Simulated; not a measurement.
**C$_{3}$H$_{8}$OSi: molecular dynamics (part 1 of 2)**

C$_{3}$H$_{8}$OSi, SMILES C1CO[SiH2]C1, computed with RKS PBE/def2-SVP.

The geometry comes from this level: PBE0-D4/def2-TZVP. Figures and captions count atoms from 1; the log counts them from 0 in places.

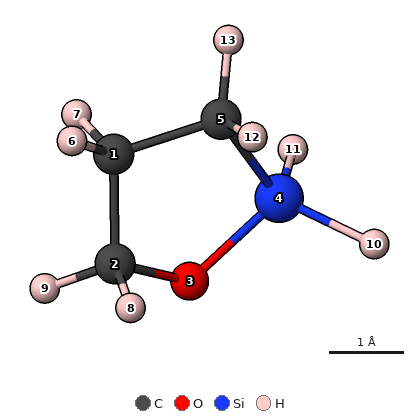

**Figure 1.** The starting structure (ball-and-stick view, seen at a tilt; atoms are numbered from 1 in the order of the input). Bond lengths as drawn: C–C 1.53 to 1.54 Å, C–H 1.09 to 1.10 Å, C–O 1.42 Å, C–Si 1.88 Å, H–Si 1.49 Å and O–Si 1.66 Å.

The input
```yaml
crystal:
  periodic: [false, false, false]
  atoms:
    - {symbol: C, position_ang: [-0.915006, 0.333414, 0.568606]}
    - {symbol: C, position_ang: [-0.001635, -0.713472, 1.201553]}
    - {symbol: O, position_ang: [0.706197, -1.390499, 0.170424]}
    - {symbol: Si, position_ang: [0.884924, -0.445405, -1.181654]}
    - {symbol: C, position_ang: [-0.132970, 1.010196, -0.567980]}
    - {symbol: H, position_ang: [-1.269293, 1.045923, 1.318683]}
    - {symbol: H, position_ang: [-1.794628, -0.170720, 0.156100]}
    - {symbol: H, position_ang: [0.716458, -0.237172, 1.882308]}
    - {symbol: H, position_ang: [-0.566676, -1.453431, 1.773786]}
    - {symbol: H, position_ang: [2.315908, -0.132966, -1.442391]}
    - {symbol: H, position_ang: [0.334261, -1.141021, -2.375591]}
    - {symbol: H, position_ang: [0.528810, 1.790009, -0.178938]}
    - {symbol: H, position_ang: [-0.785849, 1.470646, -1.310106]}
basis:
  gaussian: {orbitals: def2-SVP}
hamiltonian: {xc: {name: PBE}}
md: {timestep: 0.5 fs, n_steps: 20, ensemble: nvt_langevin, temperature: 300, initial_velocities: maxwell_boltzmann, friction: 0.01, seed: 663}
```

Command:
```bash
dft run in.yaml --threads 4 --pin off --events-out ev --progress --plain --max-ram 10444MiB
```

What the program printed
```
Functional definition: PBE
  name "PBE"
  cite "Perdew, Burke & Ernzerhof, Phys. Rev. Lett. 77, 3865 (1996) doi:10.1103/PhysRevLett.77.3865"
  parent pbe
  parameter kappa = 0.804
  parameter beta = 0.06672455060314922
  exchange = pbe_x(kappa = kappa, mu = beta*pi^2/3)
  correlation = pbe_c(beta = beta)
1277 factors; their error is unknown
mean field evaluation 1: about -13138.4244 eV, gradient 6.8e1 eV
mean field evaluation 2: about -13112.5236 eV, gradient 1.2e2 eV
mean field evaluation 4: about -13149.4071 eV, gradient 1.2e1 eV
mean field evaluation 8: about -13149.6616 eV, gradient 2.6e-1 eV
mean field evaluation 16: about -13149.5845 eV, gradient 2.3e-3 eV
mean field -13149.58445173 eV, -483.2383154924 hartree, gradient 2.6e-5 eV, S^2 0.000000; 0 other end points of the search recorded, 0 dependent functions left out
the calculation of the forces begins
reference -13149.58448751 eV, -483.2383168074 hartree; 24, 24 occupied and 90, 90 virtual orbitals, 1277 factors
md step     0: t =     0.00 fs  T =   276.9 K  F+E_penalty+E_count = -13149.58445173 eV  E_kin = 0.465336 eV  (29 SCF iters)
these checks for a lower state are left out or cut short: starts, cluster_reference, orbital_swaps, neighbouring_geometries, increment
1277 factors; their error is unknown
mean field -13149.58669726 eV, -483.2383980142 hartree, gradient 1.9e-5 eV, S^2 0.000000; 0 other end points of the search recorded, 0 dependent functions left out
[... from here on the field's lines of each further geometry are left out, up to the last ...]
md step     1: t =     0.50 fs  T =   275.4 K  F+E_penalty+E_count = -13149.58669726 eV  E_kin = 0.462817 eV  (30 SCF iters)
md step     2: t =     1.00 fs  T =   278.8 K  F+E_penalty+E_count = -13149.58113426 eV  E_kin = 0.468564 eV  (30 SCF iters)
md step     3: t =     1.50 fs  T =   272.7 K  F+E_penalty+E_count = -13149.56621744 eV  E_kin = 0.458221 eV  (30 SCF iters)
md step     4: t =     2.00 fs  T =   275.9 K  F+E_penalty+E_count = -13149.54151106 eV  E_kin = 0.463612 eV  (31 SCF iters)
md step     5: t =     2.50 fs  T =   248.1 K  F+E_penalty+E_count = -13149.50785489 eV  E_kin = 0.416825 eV  (30 SCF iters)
md step     6: t =     3.00 fs  T =   216.4 K  F+E_penalty+E_count = -13149.46878945 eV  E_kin = 0.363601 eV  (30 SCF iters)
md step     7: t =     3.50 fs  T =   184.6 K  F+E_penalty+E_count = -13149.42891911 eV  E_kin = 0.310273 eV  (32 SCF iters)
md step     8: t =     4.00 fs  T =   161.4 K  F+E_penalty+E_count = -13149.39121702 eV  E_kin = 0.271268 eV  (31 SCF iters)
md step     9: t =     4.50 fs  T =   158.0 K  F+E_penalty+E_count = -13149.36028335 eV  E_kin = 0.265511 eV  (32 SCF iters)
md step    10: t =     5.00 fs  T =   141.2 K  F+E_penalty+E_count = -13149.33821038 eV  E_kin = 0.237301 eV  (31 SCF iters)
md step    11: t =     5.50 fs  T =   136.7 K  F+E_penalty+E_count = -13149.32359924 eV  E_kin = 0.229680 eV  (32 SCF iters)
md step    12: t =     6.00 fs  T =   141.0 K  F+E_penalty+E_count = -13149.31705110 eV  E_kin = 0.236961 eV  (32 SCF iters)
md step    13: t =     6.50 fs  T =   140.5 K  F+E_penalty+E_count = -13149.31780450 eV  E_kin = 0.236176 eV  (32 SCF iters)
md step    14: t =     7.00 fs  T =   151.4 K  F+E_penalty+E_count = -13149.32448426 eV  E_kin = 0.254376 eV  (32 SCF iters)
md step    15: t =     7.50 fs  T =   156.6 K  F+E_penalty+E_count = -13149.33414805 eV  E_kin = 0.263100 eV  (31 SCF iters)
md step    16: t =     8.00 fs  T =   162.4 K  F+E_penalty+E_count = -13149.34374975 eV  E_kin = 0.272873 eV  (32 SCF iters)
md step    17: t =     8.50 fs  T =   179.2 K  F+E_penalty+E_count = -13149.35333785 eV  E_kin = 0.301096 eV  (31 SCF iters)
md step    18: t =     9.00 fs  T =   189.8 K  F+E_penalty+E_count = -13149.36337151 eV  E_kin = 0.318958 eV  (30 SCF iters)
md step    19: t =     9.50 fs  T =   198.9 K  F+E_penalty+E_count = -13149.37228198 eV  E_kin = 0.334215 eV  (31 SCF iters)
the calculation of the forces begins
reference -13149.38078175 eV, -483.2308307587 hartree; 24, 24 occupied and 90, 90 virtual orbitals, 1277 factors
1277 factors; their error is unknown
mean field evaluation 192: about -13149.4587 eV, gradient 3.1e-1 eV
mean field -13149.38074651 eV, -483.2308294639 hartree, gradient 2.7e-5 eV, S^2 0.000000; 1 other end points of the search recorded, 0 dependent functions left out
the calculation of the forces begins
reference -13149.38078175 eV, -483.2308307587 hartree; 24, 24 occupied and 90, 90 virtual orbitals, 1277 factors
md step    20: t =    10.00 fs  T =   201.2 K  F+E_penalty+E_count = -13149.38074651 eV  E_kin = 0.338018 eV  (31 SCF iters)
```

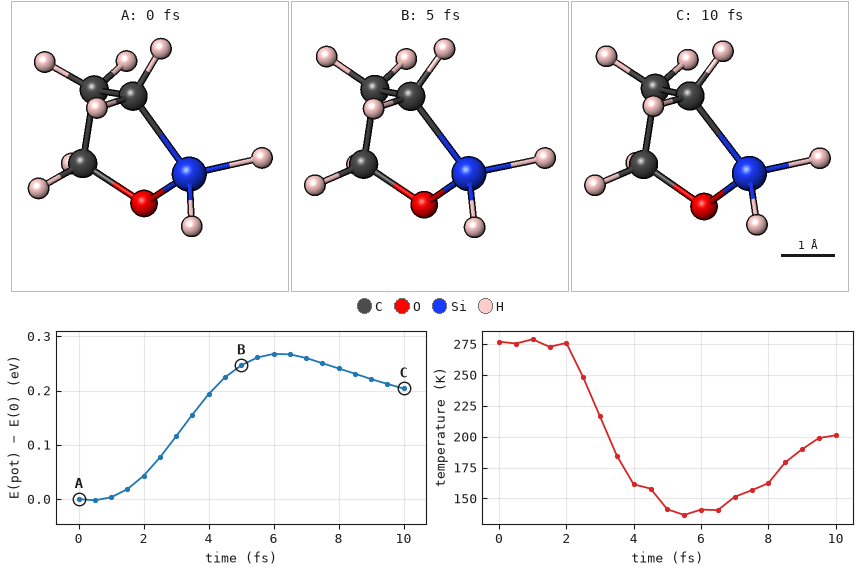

**Figure 2.** Frames of the molecular dynamics (ball-and-stick, seen at a tilt) above the curves, on which the letters mark them. The trajectory kept here has 21 frames over 10 fs. The temperature starts at 277 K, ranges from 137 to 279 K and averages 164 K over the second half. The potential energy ends 0.204 eV above its first value. After an unweighted best fit of the last frame on the first, the root-mean-square displacement is 0.08 Å.

```
Total energy: -13149.38078175 eV, -483.2308307587 hartree
Atom 0 at    -0.957189     0.317152     0.522803 Å, force     0.356139    -0.337704     1.221597 eV/Å
Atom 1 at     0.010344    -0.740014     1.166853 Å, force    -0.957606     0.299808     0.207751 eV/Å
Atom 2 at     0.754629    -1.447001     0.180847 Å, force     0.210934     1.106563    -0.315014 eV/Å
Atom 3 at     0.898644    -0.409918    -1.178614 Å, force     0.642943    -0.049904     0.284729 eV/Å
Atom 4 at    -0.139861     1.051827    -0.510446 Å, force     0.414821    -0.910149    -0.559240 eV/Å
Atom 5 at    -1.426177     1.018455     1.262267 Å, force     0.355336    -0.304705     0.070568 eV/Å
Atom 6 at    -1.815725    -0.205535     0.080751 Å, force    -0.192894    -0.281369    -0.391388 eV/Å
Atom 7 at     0.613747    -0.228894     1.950795 Å, force     0.427638    -0.095835    -0.115372 eV/Å
Atom 8 at    -0.575785    -1.510725     1.642167 Å, force    -0.634008    -0.583882     0.904276 eV/Å
Atom 9 at     2.328946    -0.060472    -1.511862 Å, force    -0.020992     0.002635     0.049789 eV/Å
Atom 10 at     0.345045    -1.175168    -2.316950 Å, force    -0.257271    -0.017432    -0.479600 eV/Å
Atom 11 at     0.475663     1.864044    -0.094772 Å, force     0.066334     0.227051    -0.064112 eV/Å
Atom 12 at    -0.801687     1.362768    -1.301215 Å, force    -0.411374     0.944924    -0.813984 eV/Å
Dipole moment:    -0.226527     0.342904     0.037375 e Å
```

Trajectory as extended XYZ (Å, eV, eV/Å), 16 of the 21 frames kept, from step=0 to step=20
```
13
Properties=species:S:1:pos:R:3:forces:R:3 step=0 time_fs=0.0 energy=-13149.58445 temperature=276.9
C    -0.9150    0.3334    0.5686    0.2400   0.0117  -0.0670
C    -0.0016   -0.7135    1.2016   -0.0011  -0.0283  -0.2656
O     0.7062   -1.3905    0.1704    0.0266  -0.7854   0.6589
Si    0.8849   -0.4454   -1.1817    0.2541   0.3308  -0.8424
C    -0.1330    1.0102   -0.5680   -0.0864  -0.1752   0.1168
H    -1.2693    1.0459    1.3187   -0.2162   0.3726   0.3799
H    -1.7946   -0.1707    0.1561   -0.4702  -0.2398  -0.1932
H     0.7165   -0.2372    1.8823    0.3508   0.2633   0.4288
H    -0.5667   -1.4534    1.7738   -0.3097  -0.3746   0.3696
H     2.3159   -0.1330   -1.4424    0.3173   0.0983  -0.0850
H     0.3343   -1.1410   -2.3756   -0.1203  -0.1420  -0.2832
H     0.5288    1.7900   -0.1789    0.3470   0.4022   0.1779
H    -0.7858    1.4706   -1.3101   -0.3317   0.2664  -0.3954
13
Properties=species:S:1:pos:R:3:forces:R:3 step=1 time_fs=0.5 energy=-13149.58670 temperature=275.4
C    -0.9168    0.3331    0.5654    0.3596  -0.0341   0.0256
C     0.0010   -0.7133    1.1975   -0.1520  -0.0812  -0.0590
O     0.7077   -1.3926    0.1704    0.0946  -0.6999   0.6097
Si    0.8849   -0.4436   -1.1797    0.3161   0.2484  -1.0259
C    -0.1339    1.0103   -0.5634   -0.1314  -0.0101  -0.1163
H    -1.2814    1.0454    1.3071   -0.1959   0.4143   0.4811
H    -1.7932   -0.1703    0.1589   -0.5902  -0.3401  -0.3084
H     0.7094   -0.2292    1.8882    0.3212   0.1713   0.3483
H    -0.5668   -1.4640    1.7584   -0.2599  -0.2591   0.3850
H     2.3200   -0.1289   -1.4476    0.2219   0.0803  -0.0601
H     0.3339   -1.1516   -2.3789   -0.0636  -0.0411  -0.1431
H     0.5284    1.7938   -0.1722    0.2475   0.3249   0.1090
H    -0.7938    1.4609   -1.3147   -0.1680   0.2264  -0.2459
13
Properties=species:S:1:pos:R:3:forces:R:3 step=3 time_fs=1.5 energy=-13149.56622 temperature=272.7
C    -0.9194    0.3323    0.5589    0.3599  -0.1033   0.2680
C     0.0061   -0.7137    1.1892   -0.4990  -0.2566   0.4454
O     0.7108   -1.3974    0.1707    0.2370  -0.5239   0.4858
Si    0.8849   -0.4397   -1.1761    0.4757   0.0694  -1.3899
C    -0.1360    1.0108   -0.5538   -0.1753   0.3881  -0.5998
H    -1.3076    1.0441    1.2897   -0.0990   0.3873   0.5506
H    -1.7939   -0.1701    0.1597   -0.6796  -0.4598  -0.4554
H     0.6946   -0.2127    1.9008    0.2484  -0.0352   0.1576
H    -0.5689   -1.4875    1.7314   -0.0958   0.0664   0.3487
H     2.3318   -0.1224   -1.4585   -0.0168   0.0356  -0.0006
H     0.3308   -1.1709   -2.3887    0.0558   0.1672   0.1485
H     0.5302    1.8027   -0.1579    0.0053   0.1201  -0.0545
H    -0.8095    1.4417   -1.3263    0.1835   0.1448   0.0955
13
Properties=species:S:1:pos:R:3:forces:R:3 step=4 time_fs=2.0 energy=-13149.54151 temperature=275.9
C    -0.9205    0.3320    0.5558    0.2281  -0.1796   0.3679
C     0.0083   -0.7139    1.1852   -0.6575  -0.3604   0.7196
O     0.7127   -1.3998    0.1706    0.2952  -0.4318   0.4308
Si    0.8850   -0.4377   -1.1748    0.5573  -0.0163  -1.5603
C    -0.1371    1.0110   -0.5488   -0.1650   0.5764  -0.8346
H    -1.3212    1.0437    1.2820   -0.0382   0.3500   0.5584
H    -1.7973   -0.1708    0.1580   -0.6131  -0.4585  -0.4739
H     0.6877   -0.2047    1.9077    0.1963  -0.1489   0.0402
H    -0.5704   -1.4996    1.7199    0.0015   0.2501   0.3107
H     2.3388   -0.1181   -1.4634   -0.1450   0.0092   0.0288
H     0.3284   -1.1796   -2.3956    0.1186   0.2722   0.2978
H     0.5318    1.8071   -0.1502   -0.1197   0.0129  -0.1394
H    -0.8165    1.4312   -1.3324    0.3416   0.1249   0.2539
13
Properties=species:S:1:pos:R:3:forces:R:3 step=5 time_fs=2.5 energy=-13149.50785 temperature=248.1
C    -0.9214    0.3319    0.5526    0.0126  -0.2950   0.4467
C     0.0101   -0.7141    1.1815   -0.8209  -0.4813   0.9709
O     0.7150   -1.4022    0.1706    0.3438  -0.3343   0.3785
Si    0.8852   -0.4355   -1.1738    0.6448  -0.0935  -1.6948
C    -0.1381    1.0116   -0.5437   -0.1488   0.7389  -1.0660
H    -1.3342    1.0436    1.2747    0.0237   0.3067   0.5587
H    -1.8034   -0.1722    0.1558   -0.4642  -0.4096  -0.4555
H     0.6810   -0.1975    1.9144    0.1521  -0.2520  -0.0667
H    -0.5730   -1.5113    1.7094    0.1062   0.4390   0.2657
H     2.3463   -0.1132   -1.4680   -0.2758  -0.0193   0.0567
H     0.3255   -1.1880   -2.4013    0.1744   0.3664   0.4247
H     0.5333    1.8113   -0.1423   -0.2345  -0.0838  -0.2198
H    -0.8230    1.4207   -1.3382    0.4867   0.1177   0.4009
```

The run behind this (13 atoms in its input) needed 27 s of wall time on 4 threads of Arm Neoverse V1. The host was shared, so the time is rough. The program was a development build.
